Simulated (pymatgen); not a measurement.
# Sr₂RuO₄: X-ray powder diffraction

Sr₂RuO₄ in the tetragonal space group I4/mmm, with a = 3.871 Å and c = 12.702 Å. The X-ray powder pattern was calculated from the crystal structure from 5° to 85° for Cu Kα radiation (1.5418 Å) (kinematic theory, neutral, spherical atoms, the atoms at rest). Lines under 0.5 % of the strongest are left out.

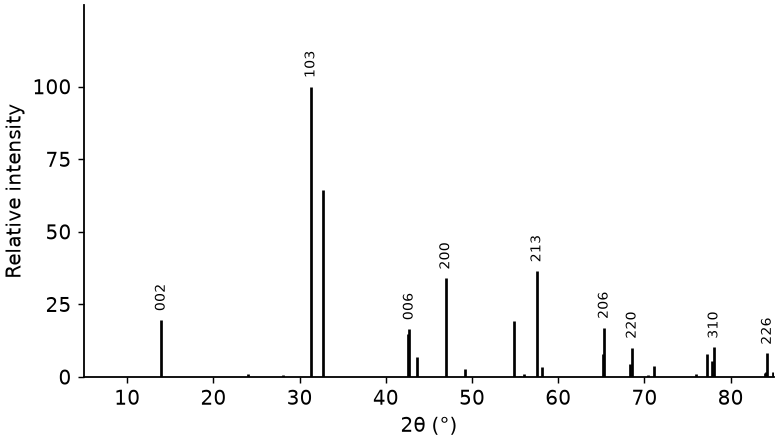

The strongest line is (103) at 2θ = 31.31°, which by Bragg's law belongs to a spacing of 2.857 Å. The next strongest, (110) at 32.72°, reaches 64 % of it. Towards low angles the pattern ends with (002) at 13.94°, from planes 6.351 Å apart. The lines (002), (006) and (008) are orders of reflection by the same planes, stacked along the long c axis. For every line h + k + l is even: the cell is body-centred, and the other reflections cancel.

The nine strongest lines:

| 2θ (°) | d (Å) | hkl | planes | relative intensity |
| --- | --- | --- | --- | --- |
| 13.94 | 6.351 | 002 | 2 | 20 |
| 31.31 | 2.857 | 103 | 8 | 100 |
| 32.72 | 2.737 | 110 | 4 | 64 |
| 42.57 | 2.124 | 105 | 8 | 15 |
| 42.71 | 2.117 | 006 | 2 | 17 |
| 46.95 | 1.935 | 200 | 4 | 34 |
| 54.82 | 1.675 | 116 | 8 | 19 |
| 57.52 | 1.602 | 213 | 16 | 37 |
| 65.32 | 1.429 | 206 | 8 | 17 |

Run time: 1.3 s on 1 thread of Arm Neoverse V2, shared host (pymatgen, X-ray powder pattern, Sr2RuO4).
